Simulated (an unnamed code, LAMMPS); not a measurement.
## Glassy Ca3Al2Si3O12 (120 atoms) in motion

Aim: follow glassy Ca3Al2Si3O12 (120 atoms) for a short time with forces from DFT, then look at structure and electrons in the last frame.

Calculated with the unnamed code; Kohn-Sham DFT, PBE, PAW (set soft_2), plane waves.

## Step 1: Starting point

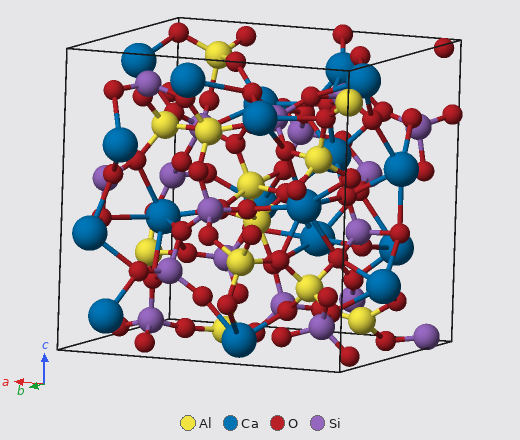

The cell as given, from a free direction (aluminium yellow, calcium blue, oxygen red, silicon purple). Bonds to atoms that aren't drawn are left out. Some periodic images of atoms are drawn too.

The cell holds 120 atoms: 12 Al, 18 Ca, 72 O and 18 Si. Cell: a = 11.667 Å, b = 11.667 Å, c = 11.667 Å, α = 90.0°, β = 90.0°, γ = 90.0°. 120 atoms (12 Al, 18 Ca, 72 O, 18 Si) placed at random at 2.84 g/cm³, melted at 4500 K for 20 ps at fixed volume with the Morse and Coulomb pair potential with partial charges (Pedone, Malavasi, Menziani, Cormack and Segre, J. Phys. Chem. B 110, 11780 (2006)). Quenched from 4500 K to 300 K at 10 K/ps and fixed volume, held 20 ps at zero pressure.

Before any run, some limits are plain. The quench rate of 10 K/ps is many orders above laboratory rates, so the cell is likely richer in defects and strain than a real sample. The network of bonds at the start is that of the classical potential that made the cell. The Brillouin zone is sampled at Γ only, in a cell whose shortest periodic width is 12 Å.

## Step 2: Making the structure

A classical potential supplies the starting structure, since it reaches far longer times than DFT.

This step: classical MD, Morse and Coulomb pair potential with partial charges (Pedone, Malavasi, Menziani, Cormack and Segre, J. Phys. Chem. B 110, 11780 (2006)) (LAMMPS 22 Jul 2025 - Update 4).

The input, in.lmp:

```
# melt-quench of Al12Ca18O72Si18
units metal
atom_style charge
boundary p p p
region box block 0 11.6422 0 11.6422 0 11.6422
create_box 4 box
mass 1 26.9815   # Al
mass 2 40.0780   # Ca
mass 3 15.9990   # O
mass 4 28.0850   # Si
create_atoms 1 random 12 787998 NULL overlap 1.5 maxtry 2000
create_atoms 2 random 18 788005 NULL overlap 1.5 maxtry 2000
create_atoms 3 random 72 788012 NULL overlap 1.5 maxtry 2000
create_atoms 4 random 18 788019 NULL overlap 1.5 maxtry 2000
pair_style hybrid/overlay pedone 5.5 coul/long 8.0
pair_coeff * * coul/long
pair_coeff 1 3 pedone 0.361581 1.900442 2.164818 0.9   # Al-O
pair_coeff 2 3 pedone 0.030211 2.241334 2.923245 5   # Ca-O
pair_coeff 3 3 pedone 0.042395 1.379316 3.618701 22   # O-O
pair_coeff 3 4 pedone 0.340554 2.006700 2.100000 1   # Si-O
set type 1 charge 1.8
set type 2 charge 1.2
set type 3 charge -1.2
set type 4 charge 2.4
kspace_style pppm 1.0e-4
neigh_modify delay 0 every 1 check yes
thermo_style custom step time temp pe press density
thermo_modify norm yes
timestep 0.002
thermo 100
min_style cg
minimize 1e-4 1e-4 200 2000
reset_timestep 0
velocity all create 4500 787999 mom yes dist gaussian
# [... 11 lines left out ...]
fix md all nvt temp 4500 300 0.2
run 210000 post no
unfix md
thermo 3333
fix md all npt temp 300 300 0.2 iso 0 0 2
run 10000 post no
unfix md
write_dump all custom glass.dump id type xs ys zs modify sort id
```

Started as:

```
$ lmp -in in.lmp -log none -nocite
```

Numbers of over 12 decimals in the logs are rounded to 6 here.

The program printed:

```text
LAMMPS (22 Jul 2025 - Update 4)
Created orthogonal box = (0 0 0) to (11.6422 11.6422 11.6422)
Created 12 atoms
Created 18 atoms
Created 72 atoms
Created 18 atoms
PPPM initialization ...
  G vector (1/distance) = 0.37621483
  grid = 12 12 12
  estimated relative force accuracy = 7.2508869e-05
   Step          Time           Temp          PotEng         Press         Density
         0   0              0              0.68356897     959582.79      2.8440164
        99   0.198          0             -13.431756     -18203.492      2.8440164
Minimization stats:
  Stopping criterion = energy tolerance
  Energy initial, next-to-last, final =
     0.683568966988714  -13.4304700132809  -13.4317563583721
  Force two-norm initial, final = 365.87364 2.3252563
  Iterations, force evaluations = 99 132
   Step          Time           Temp          PotEng         Press         Density
[... 7 lines left out ...]
      3332   6.664          4247.4605     -12.790609      76450.879      2.8440164
      4998   9.996          4665.6058     -12.789213      88453.393      2.8440164
      6664   13.328         4793.2889     -12.897908      83948.907      2.8440164
      8330   16.66          4155.0572     -12.858785      75340.914      2.8440164
      9996   19.992         4715.0317     -12.85992       62563.815      2.8440164
[... 1 line left out ...]
   Step          Time           Temp          PotEng         Press         Density
[... 12 lines left out ...]
   Step          Time           Temp          PotEng         Press         Density
[... 1 line left out ...]
    223311   446.622        342.56955     -13.527036      977.27671      2.8429013
    226644   453.288        282.43127     -13.526837      12453.957      2.8608089
    229977   459.954        288.39345     -13.528765     -5661.4636      2.8472206
    231000   462            289.87801     -13.520478     -8574.5524      2.8258805
```

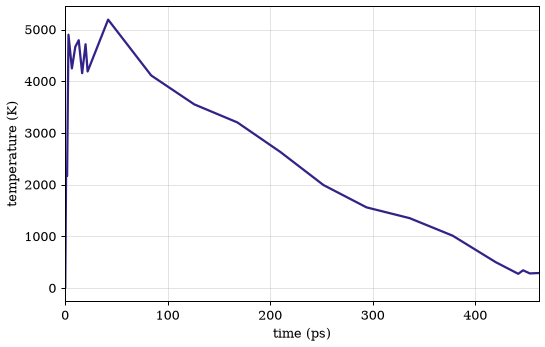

Temperature against time.

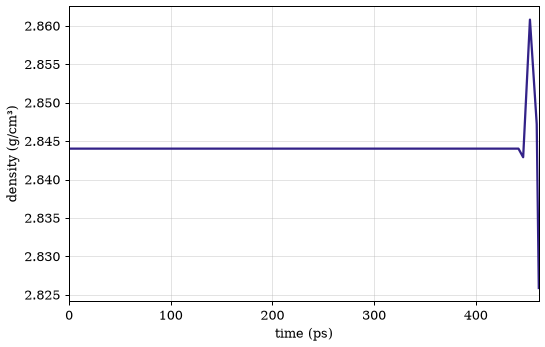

Density against time.

## Step 3: Single point at the start

A single point comes first, to see the forces before anything moves.

The input, input.yaml:

```yaml
crystal:
  lattice:
    - [11.66705, 0.0, 0.0]
    - [0.0, 11.66705, 0.0]
    - [0.0, 0.0, 11.66705]
  atoms:
    - { symbol: Al, position: [0.1587, 0.84499, 0.67821] }
    - { symbol: Al, position: [0.41317, 0.87024, 0.32129] }
    - { symbol: Al, position: [0.01768, 0.9463, 0.88815] }
    - { symbol: Al, position: [0.609, 0.30006, 0.50296] }
    - { symbol: Al, position: [0.78102, 0.18942, 0.91187] }
    - { symbol: Al, position: [0.17157, 0.37637, 0.09486] }
    - { symbol: Al, position: [0.81923, 0.55368, 0.71414] }
    - { symbol: Al, position: [0.25074, 0.65532, 0.22483] }
    - { symbol: Al, position: [0.64338, 0.39849, 0.03091] }
    - { symbol: Al, position: [0.51158, 0.48332, 0.41166] }
    - { symbol: Al, position: [0.61205, 0.68845, 0.72207] }
    - { symbol: Al, position: [0.9646, 0.29413, 0.25468] }
    - { symbol: Ca, position: [0.27867, 0.65801, 0.49569] }
    - { symbol: Ca, position: [0.57596, 0.9823, 0.92452] }
    - { symbol: Ca, position: [0.31394, 0.9894, 0.81873] }
    - { symbol: Ca, position: [0.46975, 0.71634, 0.0429] }
    - { symbol: Ca, position: [0.02796, 0.43064, 0.61342] }
    - { symbol: Ca, position: [0.80718, 0.98284, 0.69285] }
    - { symbol: Ca, position: [0.31927, 0.2985, 0.62489] }
    - { symbol: Ca, position: [0.32442, 0.22886, 0.90081] }
    - { symbol: Ca, position: [0.83859, 0.98461, 0.1228] }
    - { symbol: Ca, position: [0.93005, 0.91926, 0.38445] }
    - { symbol: Ca, position: [0.97024, 0.4247, 0.9035] }
    - { symbol: Ca, position: [0.07124, 0.68713, 0.9299] }
    - { symbol: Ca, position: [0.01244, 0.59813, 0.24273] }
    - { symbol: Ca, position: [0.68742, 0.00833, 0.4049] }
    - { symbol: Ca, position: [0.53703, 0.41519, 0.79045] }
    - { symbol: Ca, position: [0.15693, 0.1247, 0.31114] }
    - { symbol: Ca, position: [0.83092, 0.51562, 0.4051] }
    - { symbol: Ca, position: [0.39264, 0.23436, 0.33542] }
    - { symbol: O, position: [0.31882, 0.37286, 0.12152] }
    - { symbol: O, position: [0.66731, 0.76756, 0.83692] }
    - { symbol: O, position: [0.32606, 0.74285, 0.32136] }
    - { symbol: O, position: [0.47196, 0.64922, 0.75331] }
    - { symbol: O, position: [0.2856, 0.14578, 0.49286] }
    - { symbol: O, position: [0.45533, 0.3728, 0.49631] }
    - { symbol: O, position: [0.39761, 0.02459, 0.63867] }
    - { symbol: O, position: [0.86029, 0.65896, 0.8167] }
    - { symbol: O, position: [0.81539, 0.63093, 0.2121] }
    - { symbol: O, position: [0.60832, 0.03568, 0.73232] }
    - { symbol: O, position: [0.0756, 0.93498, 0.23731] }
    - { symbol: O, position: [0.19058, 0.95393, 0.58544] }
    - { symbol: O, position: [0.77833, 0.85327, 0.26246] }
    - { symbol: O, position: [0.41244, 0.81634, 0.87849] }
    - { symbol: O, position: [0.2747, 0.63481, 0.857] }
    - { symbol: O, position: [0.03734, 0.05664, 0.97685] }
    - { symbol: O, position: [0.19859, 0.327, 0.33389] }
    - { symbol: O, position: [0.23949, 0.92206, 0.09128] }
    - { symbol: O, position: [0.01901, 0.44792, 0.40267] }
    - { symbol: O, position: [0.74562, 0.50321, 0.04075] }
    - { symbol: O, position: [0.55769, 0.13905, 0.54141] }
    - { symbol: O, position: [0.97354, 0.70697, 0.4107] }
    - { symbol: O, position: [0.64138, 0.29848, 0.14128] }
    - { symbol: O, position: [0.67163, 0.31126, 0.90994] }
    - { symbol: O, position: [0.74314, 0.11704, 0.23786] }
    - { symbol: O, position: [0.84376, 0.41425, 0.73869] }
    - { symbol: O, position: [0.0475, 0.38633, 0.1701] }
    - { symbol: O, position: [0.95034, 0.57595, 0.03875] }
    - { symbol: O, position: [0.66093, 0.31848, 0.63845] }
    - { symbol: O, position: [0.1268, 0.87561, 0.82009] }
    - { symbol: O, position: [0.299, 0.78555, 0.69012] }
    - { symbol: O, position: [0.2048, 0.46308, 0.51507] }
    - { symbol: O, position: [0.02522, 0.8523, 0.0354] }
    - { symbol: O, position: [0.79622, 0.73429, 0.01235] }
    - { symbol: O, position: [0.14543, 0.72632, 0.15816] }
    - { symbol: O, position: [0.99982, 0.05752, 0.75899] }
    - { symbol: O, position: [0.1927, 0.5551, 0.31877] }
    - { symbol: O, position: [0.30116, 0.41422, 0.80807] }
    - { symbol: O, position: [0.4574, 0.46225, 0.26948] }
    - { symbol: O, position: [0.65352, 0.4559, 0.43671] }
    - { symbol: O, position: [0.90582, 0.23814, 0.98149] }
    - { symbol: O, position: [0.4618, 0.20905, 0.7439] }
    - { symbol: O, position: [0.73564, 0.06359, 0.96459] }
    - { symbol: O, position: [0.80722, 0.195, 0.75857] }
    - { symbol: O, position: [0.61622, 0.75842, 0.59662] }
    - { symbol: O, position: [0.88927, 0.83035, 0.57449] }
    - { symbol: O, position: [0.89517, 0.61099, 0.59706] }
    - { symbol: O, position: [0.20937, 0.14994, 0.76225] }
    [... 36 atom lines left out ...]
    - { symbol: Si, position: [0.95657, 0.72262, 0.5445] }
    - { symbol: Si, position: [0.07644, 0.16477, 0.72386] }
    - { symbol: Si, position: [0.35097, 0.01048, 0.11448] }
    - { symbol: Si, position: [0.5818, 0.72743, 0.46621] }
    - { symbol: Si, position: [0.41412, 0.46737, 0.13731] }
    - { symbol: Si, position: [0.71608, 0.73594, 0.25634] }
kpoints:
  mp_grid: { grid: [1, 1, 1] }
hamiltonian:
  xc: pbe
scf:
  occupations: { method: fermi_dirac, width: 0.078 }
output:
  forces: true
```

Started as:

```
$ dft run input.yaml --threads 4 --pin off --max-ram 8192MiB --backend cpu --events-out ev --progress --plain --runs-dir out
```

The program printed:

```text
Engine: dft, aarch64-unknown-linux-gnu
Pseudopotentials: kind: paw
Pseudopotential: Al, paw, valence charge 3, recommended cutoff 420 eV (normal), Al.paw
Pseudopotential: Ca, paw, valence charge 10, recommended cutoff 420 eV (normal), Ca.paw
Pseudopotential: O, paw, valence charge 6, recommended cutoff 420 eV (normal), O.paw
Pseudopotential: Si, paw, valence charge 4, recommended cutoff 420 eV (normal), Si.paw
[... 5 lines on functional and potentials left out ...]
Crystal: 120 atoms, lattice volume = 1588.119 Å³
Basis set: ecut = 420 eV, 31103 PW (Γ), exchange–correlation on 160×160×160 points (8 copies of the dense FFT grid, shifted against one another)
Bands: 480, of which v1, the nominal top of the filled ones, is band 360 counted from 1 (359 counted from 0)
Symmetry: 1 space group operations
Space group: P1 (ITA 1), of the structure as read, at distance tolerance 1.2e-4 Å
k-points: 1
[... 9 lines on functional and potentials left out ...]
Initial density: superposition of atomic densities (neutral atoms: chi_scale 0, normalization atom), corrected by the library's trained network
Initial wavefunctions: pseudopotential atomic-orbital guess
Functional: x = pbe(κ = 0.804, μ = 0.219515), c = pbe(β = 0.066725)
SCF iter   1: F=—  HF=-91612.455155 eV  |F-HF|=—  |Δ(HF+E_count)|=         —  Δρ=2.10e-3  dr2=9.40e-2  ethr=1.77e-3  ⟨swp⟩=7.0  Hψ=2269  notcnv=0  defer=68
preconditioner: auto → Resta (q_TF=auto, 2.391 Å⁻¹)  ε∞=3.5  [insulator: Δε(μ)=3.168 eV  Ē_g=15.370 eV  σ=0.078 eV  W_gap=1.00  n_scr=364 (ndim 8)  ℏωp=24.4 eV  f_vac=0.076  D(μ)=0.00/eV (n_scr^D=0)  ε∞_Penn≈3.5]
SCF iter   2: F=—  HF=-91612.464644 eV  |F-HF|=—  |Δ(HF+E_count)|=   9.49e-3  Δρ=1.14e-3  dr2=2.39e-2  ethr=1.31e-5  ⟨swp⟩=2.0  Hψ=886  notcnv=0  defer=68
SCF iter   3: F=—  HF=-91612.466681 eV  |F-HF|=—  |Δ(HF+E_count)|=   2.04e-3  Δρ=5.00e-4  dr2=6.99e-3  ethr=3.31e-6  ⟨swp⟩=2.0  Hψ=587  notcnv=0  defer=5
automatic band count: iteration 3 solves 417 bands in place of 480: the levels show a gap, and the empty bands left out lie too high to hold charge; the band table lists the bands solved (type scf.n_extra_bands for more)
SCF iter   4: F=—  HF=-91612.467539 eV  |F-HF|=—  |Δ(HF+E_count)|=   8.58e-4  Δρ=1.94e-4  dr2=6.91e-4  ethr=9.70e-7  ⟨swp⟩=2.0  Hψ=587  notcnv=0  defer=5
SCF iter   5: F=—  HF=-91612.467478 eV  |F-HF|=—  |Δ(HF+E_count)|=   6.16e-5  Δρ=8.97e-5  dr2=1.51e-4  ethr=9.60e-8  ⟨swp⟩=2.0  Hψ=640  notcnv=0  defer=5
SCF iter   6: F=—  HF=-91612.467497 eV  |F-HF|=—  |Δ(HF+E_count)|=   1.95e-5  Δρ=6.76e-5  dr2=5.82e-5  ethr=2.10e-8  ⟨swp⟩=2.0  Hψ=654  notcnv=0  defer=5
SCF iter   7: F=—  HF=-91612.467573 eV  |F-HF|=—  |Δ(HF+E_count)|=   7.53e-5  Δρ=1.21e-5  dr2=2.42e-6  ethr=8.08e-9  ⟨swp⟩=2.0  Hψ=776  notcnv=0  defer=13
SCF iter   8: F=—  HF=-91612.467575 eV  |F-HF|=—  |Δ(HF+E_count)|=   2.12e-6  Δρ=9.94e-6  dr2=1.33e-6  ethr=3.36e-10  ⟨swp⟩=2.0  Hψ=655  notcnv=0  defer=13
SCF iter   9: F=-91612.467575 eV  HF=-91612.467575 eV  |F-HF|=4.90e-8  |Δ(HF+E_count)|=   3.52e-8  Δρ=2.04e-6  dr2=7.30e-8  ethr=1.39e-11  ⟨swp⟩=3.0  Hψ=1426  notcnv=0
SCF 1 converged in 9 iterations: F = -91612.467575 eV  dr2 = 7.30e-8
  greatest PAW one-centre occupation: 0.995 electrons in one spin orbital (limit 2), on the Ca atom at site 24 (counted from 0), in its partial waves of l = 0
SCF converged after 9 iterations
Free energy (F): -91612.467575 eV
Harris-Foulkes:  -91612.467575 eV  (|F-HF|=4.90e-8)
Internal energy: -91612.467575 eV  (E = F + TS)
E sigma→0 (E₀):  -91612.467575 eV
Entropy (-TS):   -0.000000 eV (-0.000 meV/atom)
Fermi energy:    7.082109 eV
--- Per-component energies (eV) ---
  E_band       = -3799.577203
  E_kinetic    = 18988.673703
  E_local      = -45925.579985  (includes V_loc(G=0)·N_el)
  E_nonlocal   = 5172.673017
  E_hartree    = 16515.114058
  E_xc         = -9352.311080
  E_vxc        = -11178.258546  (∫ρ·V_xc dr)
  E_paw        = -41729.279661  (= ΣΔE_a)
  E_vpaw       = -3887.495966  (= ΣTr[D̂ρ^β])
  E_aug_tail   = 0.182470  (compensation charges beyond the density's cutoff)
  E_ewald      = -35281.940098
  E_smearing   = -0.000000  (= −TS)
  E_closure    = -0.000000  (closes the sum)
  Σ components = -91612.467575   (vs F -91612.467575, Δ=0.00e0)
--- Forces (eV/Å), atoms counted from 1 ---
  atom   1  Al    -0.80318374    -1.14583082    -0.78804028
  atom   2  Al    -0.52569638    -1.97512669     0.70178678
  atom   3  Al    -1.31122691     0.52383898    -0.90154573
  atom   4  Al    -1.64613356     0.66310680    -2.16599125
  atom   5  Al    -1.02066960     2.24396181    -0.89177657
  atom   6  Al     0.17418967    -1.79474542     0.12026039
  atom   7  Al     0.37794478     3.63626328     0.06904537
  atom   8  Al     2.63255118     0.77766711     2.11564493
  atom   9  Al     2.02708006    -2.09255113     1.30721011
  atom  10  Al     0.30371170     1.17645482    -0.96684790
  atom  11  Al    -0.57325532    -0.33990749     0.12727224
  atom  12  Al    -0.28337900    -0.59623135    -0.19407444
  atom  13  Ca     0.05051097     0.58333655    -0.03574147
  atom  14  Ca     0.27619089     0.06327296    -0.64498402
[...]
atom 119  Si     0.46656375     1.63129744     1.93146638
  atom 120  Si    -1.96396178    -3.08260532    -1.72755324
  max |Σ_I F_I| component: 1.94e-4 eV/Å
```

Elapsed: 22 s, on 4 threads of Arm Neoverse V1, shared host; peak memory 2.3 GiB; 83 s of CPU time.

Numbers from this run:

```yaml
free_energy: -91612.4676 eV
free_energy_per_atom: -763.4372 eV/atom
scf_cycles: 9
r_m_s_force_component: 1.515 eV/Å
longest_force: 8.457 eV/Å
fermi_energy: 7.082 eV
```

The r.m.s. force component of 1.5 eV/Å sets the starting point.

Neighbours are counted within 3.08 Å (O-Ca), 2.12 Å (O-Si), 2.33 Å (O-Al).

Length of the force by element and coordination:

```tsv
element	coordination	atoms	mean length of the force (eV/Å)	spread	least	most
Al	all	12	2.16	0.959	0.678	3.66
Al	4	10	2.14	1.02	0.678	3.66
Al	5	2	2.24	0.562	1.68	2.80
Ca	all	18	1.09	0.481	0.301	1.99
Ca	5	3	1.20	0.570	0.705	1.99
Ca	6	10	1.19	0.423	0.576	1.93
Ca	7	3	0.953	0.485	0.301	1.46
Ca	8	2	0.598	0.0888	0.509	0.687
O	all	72	2.32	1.31	0.225	8.46
O	2	8	1.16	0.535	0.669	2.07
O	3	38	2.32	1.09	0.448	5.69
O	4	26	2.68	1.54	0.225	8.46
Si	all	18	3.12	1.61	0.592	8.28
```

[end of part 1 of 3]

[Logs are printed without paths, hosts, clocks, repeated set-up lines and the standing remarks that a program may print on its own settings, such as how far it seeks lower states.]

[Hosts, paths, dates, database ids (printed as entryN), source tags and the programs' standing remarks are cut or masked in the printed files.]
